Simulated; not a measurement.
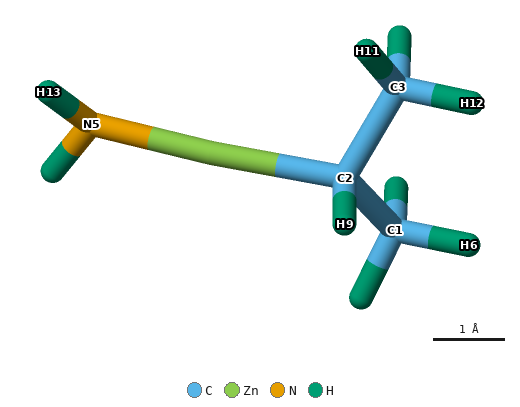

The starting structure (stick view, seen at a tilt; atoms are numbered from 1 in the order of the input). Sticks mark near contacts. Bond lengths as drawn: C–C 1.53 Å, C–H 1.09 to 1.10 Å, C–Zn 1.95 Å, H–N 1.01 Å and N–Zn 1.82 Å.

## Run report: C3H9NZn, molecular dynamics (part 1 of 4)

C3H9NZn, computed with RKS BLYP/6-31G*.

The geometry comes from this level: PBE0-D4/def2-TZVP. Figures and captions count atoms from 1; the log counts them from 0 in places.

**Output**
```
Functional definition: BLYP
  name "BLYP"
  cite "Becke, Phys. Rev. A 38, 3098 (1988) doi:10.1103/PhysRevA.38.3098"
  cite "Lee, Yang & Parr, Phys. Rev. B 37, 785 (1988) doi:10.1103/PhysRevB.37.785"
  parameter beta = 0.0042
  parameter a = 0.04918
  parameter b = 0.132
  parameter c = 0.2533
  parameter d = 0.349
  exchange = b88_x(beta = beta)
  correlation = lyp_c(a = a, b = b, c = c, d = d)
1467 factors; their error is unknown
mean field evaluation 1: about -53132.9641 eV, gradient 1.2e2 eV
mean field evaluation 2: about -53033.0326 eV, gradient 2.2e2 eV
mean field evaluation 4: about -53156.9301 eV, gradient 2.5e1 eV
mean field evaluation 8: about -53158.3336 eV, gradient 6.2e-2 eV
mean field evaluation 16: about -53158.2583 eV, gradient 4.5e-4 eV
mean field -53158.25825795 eV, -1953.5299590180 hartree, gradient 1.0e-5 eV, S^2 0.000000; 0 other end points of the search recorded, 0 dependent functions left out
the calculation of the forces begins
reference -53158.25863012 eV, -1953.5299726951 hartree; 32, 32 occupied and 82, 82 virtual orbitals, 1467 factors
md step     0: t =     0.00 fs  T =   928.6 K  F+E_penalty+E_count = -53158.25825795 eV  E_kin = 1.680380 eV  (30 SCF iters)
these checks for a lower state are left out or cut short: starts, cluster_reference, orbital_swaps, neighbouring_geometries, increment
1467 factors; their error is unknown
mean field -53158.21599249 eV, -1953.5284057912 hartree, gradient 1.6e-5 eV, S^2 0.000000; 0 other end points of the search recorded, 0 dependent functions left out
the calculation of the forces begins
reference -53158.21636336 eV, -1953.5284194203 hartree; 32, 32 occupied and 82, 82 virtual orbitals, 1467 factors
md step     1: t =     0.50 fs  T =   946.1 K  F+E_penalty+E_count = -53158.21599249 eV  E_kin = 1.712155 eV  (32 SCF iters)
[... from here on the SCF iterations and repeated set-up lines of each step are left out, up to the last step ...]
md step     2: t =     1.00 fs  T =   929.7 K  F+E_penalty+E_count = -53158.11194563 eV  E_kin = 1.682439 eV  (32 SCF iters)
md step     3: t =     1.50 fs  T =   817.6 K  F+E_penalty+E_count = -53157.97940991 eV  E_kin = 1.479609 eV  (33 SCF iters)
md step     4: t =     2.00 fs  T =   723.7 K  F+E_penalty+E_count = -53157.85982235 eV  E_kin = 1.309631 eV  (33 SCF iters)
md step     5: t =     2.50 fs  T =   685.7 K  F+E_penalty+E_count = -53157.77924335 eV  E_kin = 1.240826 eV  (33 SCF iters)
md step     6: t =     3.00 fs  T =   660.1 K  F+E_penalty+E_count = -53157.74701817 eV  E_kin = 1.194577 eV  (33 SCF iters)
md step     7: t =     3.50 fs  T =   658.8 K  F+E_penalty+E_count = -53157.75139367 eV  E_kin = 1.192225 eV  (33 SCF iters)
md step     8: t =     4.00 fs  T =   675.3 K  F+E_penalty+E_count = -53157.77623214 eV  E_kin = 1.222095 eV  (33 SCF iters)
md step     9: t =     4.50 fs  T =   622.2 K  F+E_penalty+E_count = -53157.79530783 eV  E_kin = 1.125978 eV  (33 SCF iters)
md step    10: t =     5.00 fs  T =   631.4 K  F+E_penalty+E_count = -53157.79094137 eV  E_kin = 1.142661 eV  (33 SCF iters)
md step    11: t =     5.50 fs  T =   592.1 K  F+E_penalty+E_count = -53157.76012504 eV  E_kin = 1.071402 eV  (33 SCF iters)
md step    12: t =     6.00 fs  T =   566.7 K  F+E_penalty+E_count = -53157.71243051 eV  E_kin = 1.025457 eV  (33 SCF iters)
md step    13: t =     6.50 fs  T =   558.5 K  F+E_penalty+E_count = -53157.65606642 eV  E_kin = 1.010601 eV  (33 SCF iters)
md step    14: t =     7.00 fs  T =   547.3 K  F+E_penalty+E_count = -53157.60092913 eV  E_kin = 0.990476 eV  (33 SCF iters)
md step    15: t =     7.50 fs  T =   496.8 K  F+E_penalty+E_count = -53157.55926136 eV  E_kin = 0.898973 eV  (33 SCF iters)
md step    16: t =     8.00 fs  T =   475.3 K  F+E_penalty+E_count = -53157.54317137 eV  E_kin = 0.860212 eV  (33 SCF iters)
md step    17: t =     8.50 fs  T =   476.6 K  F+E_penalty+E_count = -53157.55812470 eV  E_kin = 0.862482 eV  (33 SCF iters)
md step    18: t =     9.00 fs  T =   549.9 K  F+E_penalty+E_count = -53157.60061666 eV  E_kin = 0.995202 eV  (32 SCF iters)
md step    19: t =     9.50 fs  T =   588.7 K  F+E_penalty+E_count = -53157.66050510 eV  E_kin = 1.065320 eV  (33 SCF iters)
md step    20: t =    10.00 fs  T =   617.2 K  F+E_penalty+E_count = -53157.72034440 eV  E_kin = 1.116926 eV  (32 SCF iters)
md step    21: t =    10.50 fs  T =   635.6 K  F+E_penalty+E_count = -53157.76104196 eV  E_kin = 1.150240 eV  (32 SCF iters)
md step    22: t =    11.00 fs  T =   626.0 K  F+E_penalty+E_count = -53157.77173250 eV  E_kin = 1.132799 eV  (33 SCF iters)
md step    23: t =    11.50 fs  T =   594.9 K  F+E_penalty+E_count = -53157.74831798 eV  E_kin = 1.076641 eV  (33 SCF iters)
md step    24: t =    12.00 fs  T =   518.3 K  F+E_penalty+E_count = -53157.69086421 eV  E_kin = 0.937868 eV  (33 SCF iters)
md step    25: t =    12.50 fs  T =   502.1 K  F+E_penalty+E_count = -53157.61166747 eV  E_kin = 0.908696 eV  (33 SCF iters)
md step    26: t =    13.00 fs  T =   431.2 K  F+E_penalty+E_count = -53157.51872201 eV  E_kin = 0.780256 eV  (33 SCF iters)
md step    27: t =    13.50 fs  T =   377.3 K  F+E_penalty+E_count = -53157.43770626 eV  E_kin = 0.682847 eV  (33 SCF iters)
md step    28: t =    14.00 fs  T =   377.4 K  F+E_penalty+E_count = -53157.38942495 eV  E_kin = 0.683026 eV  (33 SCF iters)
md step    29: t =    14.50 fs  T =   377.0 K  F+E_penalty+E_count = -53157.37951734 eV  E_kin = 0.682171 eV  (33 SCF iters)
md step    30: t =    15.00 fs  T =   407.6 K  F+E_penalty+E_count = -53157.39977437 eV  E_kin = 0.737635 eV  (33 SCF iters)
md step    31: t =    15.50 fs  T =   443.3 K  F+E_penalty+E_count = -53157.42821843 eV  E_kin = 0.802199 eV  (33 SCF iters)
md step    32: t =    16.00 fs  T =   498.7 K  F+E_penalty+E_count = -53157.44852130 eV  E_kin = 0.902500 eV  (33 SCF iters)
md step    33: t =    16.50 fs  T =   482.8 K  F+E_penalty+E_count = -53157.44060466 eV  E_kin = 0.873629 eV  (33 SCF iters)
md step    34: t =    17.00 fs  T =   451.6 K  F+E_penalty+E_count = -53157.40084348 eV  E_kin = 0.817212 eV  (33 SCF iters)
md step    35: t =    17.50 fs  T =   440.5 K  F+E_penalty+E_count = -53157.35381019 eV  E_kin = 0.797112 eV  (33 SCF iters)
md step    36: t =    18.00 fs  T =   438.1 K  F+E_penalty+E_count = -53157.32116109 eV  E_kin = 0.792736 eV  (33 SCF iters)
md step    37: t =    18.50 fs  T =   424.6 K  F+E_penalty+E_count = -53157.30740857 eV  E_kin = 0.768431 eV  (33 SCF iters)
md step    38: t =    19.00 fs  T =   438.4 K  F+E_penalty+E_count = -53157.31510875 eV  E_kin = 0.793397 eV  (53 SCF iters)
md step    39: t =    19.50 fs  T =   456.4 K  F+E_penalty+E_count = -53157.34749925 eV  E_kin = 0.825903 eV  (33 SCF iters)
md step    40: t =    20.00 fs  T =   498.7 K  F+E_penalty+E_count = -53157.39879753 eV  E_kin = 0.902476 eV  (33 SCF iters)
md step    41: t =    20.50 fs  T =   559.1 K  F+E_penalty+E_count = -53157.46094031 eV  E_kin = 1.011823 eV  (33 SCF iters)
md step    42: t =    21.00 fs  T =   612.9 K  F+E_penalty+E_count = -53157.52798300 eV  E_kin = 1.109047 eV  (33 SCF iters)
md step    43: t =    21.50 fs  T =   617.5 K  F+E_penalty+E_count = -53157.59053165 eV  E_kin = 1.117510 eV  (33 SCF iters)
md step    44: t =    22.00 fs  T =   661.8 K  F+E_penalty+E_count = -53157.63532820 eV  E_kin = 1.197616 eV  (33 SCF iters)
md step    45: t =    22.50 fs  T =   681.3 K  F+E_penalty+E_count = -53157.64704912 eV  E_kin = 1.232862 eV  (33 SCF iters)
md step    46: t =    23.00 fs  T =   672.7 K  F+E_penalty+E_count = -53157.62368163 eV  E_kin = 1.217407 eV  (33 SCF iters)
md step    47: t =    23.50 fs  T =   612.0 K  F+E_penalty+E_count = -53157.57396474 eV  E_kin = 1.107444 eV  (33 SCF iters)
md step    48: t =    24.00 fs  T =   575.9 K  F+E_penalty+E_count = -53157.51048033 eV  E_kin = 1.042112 eV  (33 SCF iters)
md step    49: t =    24.50 fs  T =   530.4 K  F+E_penalty+E_count = -53157.44889331 eV  E_kin = 0.959784 eV  (33 SCF iters)
these checks for a lower state are left out or cut short: starts, cluster_reference, orbital_swaps, neighbouring_geometries, increment
1467 factors; their error is unknown
mean field evaluation 416: about -53157.4003 eV, gradient 3.8e-1 eV
mean field -53157.40064081 eV, -1953.4984421693 hartree, gradient 2.0e-5 eV, S^2 0.000000; 0 other end points of the search recorded, 0 dependent functions left out
the calculation of the forces begins
reference -53157.40101183 eV, -1953.4984558043 hartree; 32, 32 occupied and 82, 82 virtual orbitals, 1467 factors
1467 factors; their error is unknown
mean field -53157.40064081 eV, -1953.4984421693 hartree, gradient 2.1e-5 eV, S^2 0.000000; 1 other end points of the search recorded, 0 dependent functions left out
the calculation of the forces begins
reference -53157.40101183 eV, -1953.4984558043 hartree; 32, 32 occupied and 82, 82 virtual orbitals, 1467 factors
md step    50: t =    25.00 fs  T =   502.6 K  F+E_penalty+E_count = -53157.40064081 eV  E_kin = 0.909449 eV  (52 SCF iters)
```

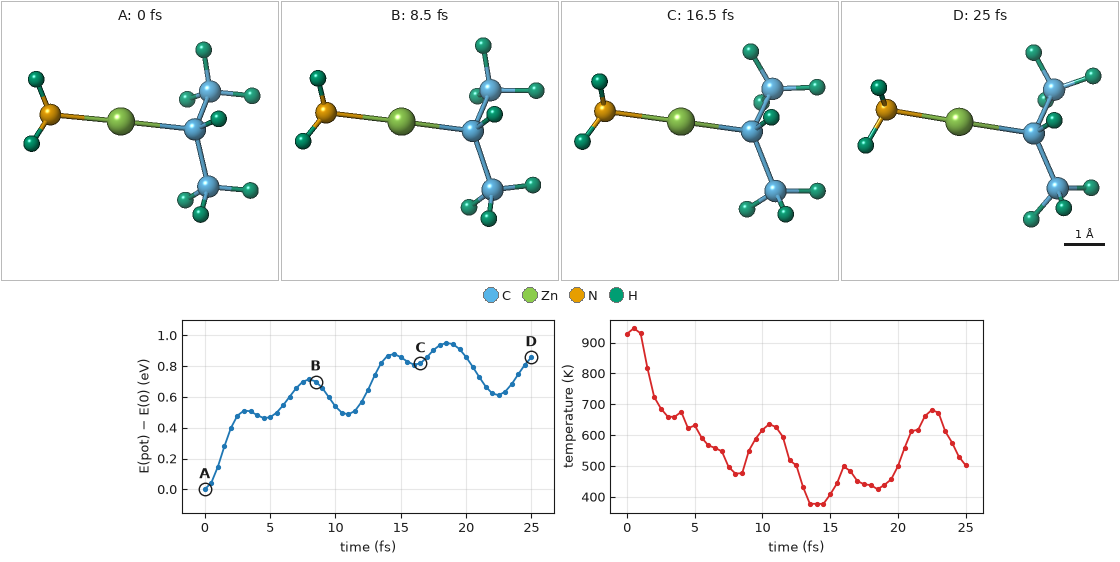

Frames of the molecular dynamics (ball-and-stick, seen at a tilt) above the curves, on which the letters mark them. The trajectory kept here has 51 frames over 25 fs. The temperature starts at 929 K, ranges from 377 to 946 K and averages 503 K over the second half. The potential energy ends 0.858 eV above its first value. After an unweighted best fit of the last frame on the first, the root-mean-square displacement is 0.39 Å.

```
Total energy: -53157.40101183 eV, -1953.4984558043 hartree
Atom 0 at    -1.145818     0.003664     1.551856 Å, force    -2.342720     0.304614    -2.035674 eV/Å
Atom 1 at     0.045537     0.138933     0.598653 Å, force     1.303931    -0.743156    -0.541596 eV/Å
Atom 2 at     1.299430    -0.741568     1.057238 Å, force    -1.152532     0.965905    -2.072827 eV/Å
Atom 3 at    -0.140614     0.416271    -1.412813 Å, force    -0.390741    -0.790760     0.490469 eV/Å
Atom 4 at    -0.275857     0.277738    -3.284981 Å, force    -0.374121     1.470969    -0.323592 eV/Å
Atom 5 at    -0.900079    -0.436035     2.493415 Å, force     0.497446     0.123979     1.313216 eV/Å
Atom 6 at    -1.655774     1.003612     1.586946 Å, force     0.388056    -0.401610     0.747892 eV/Å
Atom 7 at    -2.022020    -0.634795     1.214235 Å, force     0.854030     0.035060    -0.188975 eV/Å
Atom 8 at     0.425171     1.114283     0.811230 Å, force     0.377897     1.425413     0.248829 eV/Å
Atom 9 at     1.059551    -1.763754     1.145645 Å, force    -0.489347    -1.666642     0.646849 eV/Å
Atom 10 at     2.082200    -0.738175     0.325428 Å, force     0.656413     0.067048    -1.314541 eV/Å
Atom 11 at     1.845532    -0.348436     1.871371 Å, force     0.115772     0.503288     1.968438 eV/Å
Atom 12 at     0.162950     1.107529    -3.798453 Å, force    -0.312158    -1.052240     0.623362 eV/Å
Atom 13 at    -1.281638     0.348593    -3.616453 Å, force     0.868073    -0.241868     0.438149 eV/Å
Dipole moment:    -0.043166     0.304955     0.030156 e Å
```

**Trajectory as extended XYZ (Å, eV, eV/Å), 51 frames, from step=0 to step=50**
```
14
Properties=species:S:1:pos:R:3:forces:R:3 step=0 time_fs=0.0 energy=-53158.25826 temperature=928.6
C    -1.0313    0.1530    1.3971   -0.1518   0.0165  -0.0175
C     0.2437    0.3223    0.5745   -0.0769   0.1122  -0.6858
C     1.2704   -0.7456    0.9427    0.1064  -0.0891  -0.0633
Zn   -0.1212    0.3637   -1.3436    0.0352   0.0572   0.1647
N    -0.4875    0.2680   -3.1278    0.0842  -0.3936   0.7913
H    -0.8075    0.1652    2.4723    0.0479   0.0065   0.3559
H    -1.7602    0.9461    1.2090   -0.2582   0.2667  -0.0417
H    -1.5259   -0.8009    1.1890   -0.1790  -0.3087  -0.0460
H     0.6734    1.3020    0.8176    0.1264   0.2951   0.0767
H     0.9120   -1.7524    0.7065   -0.0966  -0.3392  -0.0658
H     2.2226   -0.6089    0.4230    0.3366   0.0330  -0.1587
H     1.4826   -0.7296    2.0203    0.0918  -0.0095   0.3489
H     0.2554    0.4162   -3.7951    0.4620   0.0885  -0.4263
H    -1.3264    0.7010   -3.4856   -0.5279   0.2644  -0.2326
14
Properties=species:S:1:pos:R:3:forces:R:3 step=1 time_fs=0.5 energy=-53158.21599 temperature=946.1
C    -1.0355    0.1527    1.4034   -0.4041  -0.2717  -0.4950
C     0.2391    0.3164    0.5757   -0.3024  -0.4899  -0.9327
C     1.2737   -0.7477    0.9398   -0.3627   0.1958   0.2327
Zn   -0.1208    0.3651   -1.3425   -0.0479   0.0393  -0.0044
N    -0.4845    0.2694   -3.1363   -0.1255  -0.1487   0.5646
H    -0.8007    0.1469    2.4649    0.0562   0.0810   0.7057
H    -1.7730    0.9408    1.2094   -0.1132   0.2727   0.0578
H    -1.5508   -0.8002    1.1924    0.0239  -0.1162  -0.0121
H     0.6693    1.2755    0.8083    0.3583   0.9193   0.2494
H     0.9362   -1.7513    0.7238   -0.2997  -0.7456  -0.1772
H     2.2164   -0.6146    0.4461    0.9250   0.1892  -0.6191
H     1.4907   -0.7120    2.0063    0.0927  -0.0325   0.7083
H     0.2693    0.4336   -3.7980    0.2211   0.0721  -0.2533
H    -1.3369    0.6984   -3.5051   -0.0217   0.0351  -0.0248
14
Properties=species:S:1:pos:R:3:forces:R:3 step=2 time_fs=1.0 energy=-53158.11195 temperature=929.7
C    -1.0395    0.1522    1.4097   -0.6781  -0.5190  -0.9482
C     0.2346    0.3102    0.5765   -0.5559  -1.1122  -1.1709
C     1.2769   -0.7499    0.9372   -0.8446   0.4940   0.5081
Zn   -0.1205    0.3668   -1.3413   -0.1283   0.0175  -0.1755
N    -0.4813    0.2707   -3.1450   -0.2312   0.0540   0.3600
H    -0.7927    0.1273    2.4589    0.0574   0.1512   1.0156
H    -1.7879    0.9350    1.2097    0.0669   0.2493   0.1700
H    -1.5747   -0.8005    1.1959    0.2301   0.0704   0.0217
H     0.6664    1.2501    0.7981    0.6069   1.5649   0.4246
H     0.9603   -1.7505    0.7415   -0.4988  -1.1748  -0.2716
H     2.2112   -0.6209    0.4671    1.5269   0.3459  -1.0667
H     1.4997   -0.6937    1.9928    0.0912  -0.0465   1.0552
H     0.2840    0.4497   -3.8016   -0.0438   0.0436  -0.0706
H    -1.3464    0.6939   -3.5244    0.4012  -0.1384   0.1482
14
Properties=species:S:1:pos:R:3:forces:R:3 step=3 time_fs=1.5 energy=-53157.97941 temperature=817.6
C    -1.0436    0.1514    1.4162   -0.9429  -0.7158  -1.3380
C     0.2302    0.3034    0.5772   -0.7663  -1.5548  -1.3575
C     1.2795   -0.7521    0.9352   -1.2656   0.7593   0.7769
Zn   -0.1202    0.3686   -1.3403   -0.2004  -0.0073  -0.3352
N    -0.4775    0.2720   -3.1536   -0.2876   0.2259   0.1796
H    -0.7839    0.1069    2.4547    0.0463   0.2100   1.2545
H    -1.8040    0.9297    1.2113    0.2694   0.2025   0.2830
H    -1.5970   -0.8012    1.1984    0.4222   0.2377   0.0585
H     0.6653    1.2298    0.7884    0.7899   2.0409   0.5556
H     0.9824   -1.7510    0.7582   -0.6577  -1.5502  -0.3329
H     2.2074   -0.6249    0.4848    2.0559   0.4780  -1.4496
H     1.5089   -0.6749    1.9823    0.0774  -0.0617   1.3054
H     0.2984    0.4649   -3.8062   -0.3041   0.0080   0.1036
H    -1.3547    0.6889   -3.5424    0.7634  -0.2725   0.2958
14
Properties=species:S:1:pos:R:3:forces:R:3 step=4 time_fs=2.0 energy=-53157.85982 temperature=723.7
C    -1.0477    0.1503    1.4224   -1.1545  -0.8499  -1.5959
C     0.2257    0.2967    0.5776   -0.8858  -1.7799  -1.4736
C     1.2814   -0.7542    0.9337   -1.5677   0.8991   1.0508
Zn   -0.1200    0.3702   -1.3394   -0.2632  -0.0299  -0.4860
N    -0.4733    0.2729   -3.1622   -0.3464   0.3684   0.0448
H    -0.7744    0.0852    2.4533    0.0108   0.2672   1.3728
H    -1.8204    0.9246    1.2137    0.4742   0.1480   0.3950
H    -1.6168   -0.8013    1.2006    0.5785   0.3518   0.0832
H     0.6665    1.2153    0.7807    0.8768   2.2945   0.6279
H     0.9998   -1.7551    0.7743   -0.7355  -1.7423  -0.3468
H     2.2064   -0.6266    0.4996    2.4210   0.5668  -1.7325
H     1.5184   -0.6555    1.9763    0.0342  -0.0895   1.3927
H     0.3115    0.4786   -3.8111   -0.5190  -0.0256   0.2410
H    -1.3616    0.6838   -3.5596    1.0765  -0.3788   0.4264
```

Run time: the run behind this (14 atoms in its input) took 81 s of wall time on 4 threads of Arm Neoverse V1. The command was `dft run in.yaml --threads 4 --pin off --events-out ev --progress --plain --max-ram 11315MiB`. The host was shared, so the time is rough. The program was a development build.
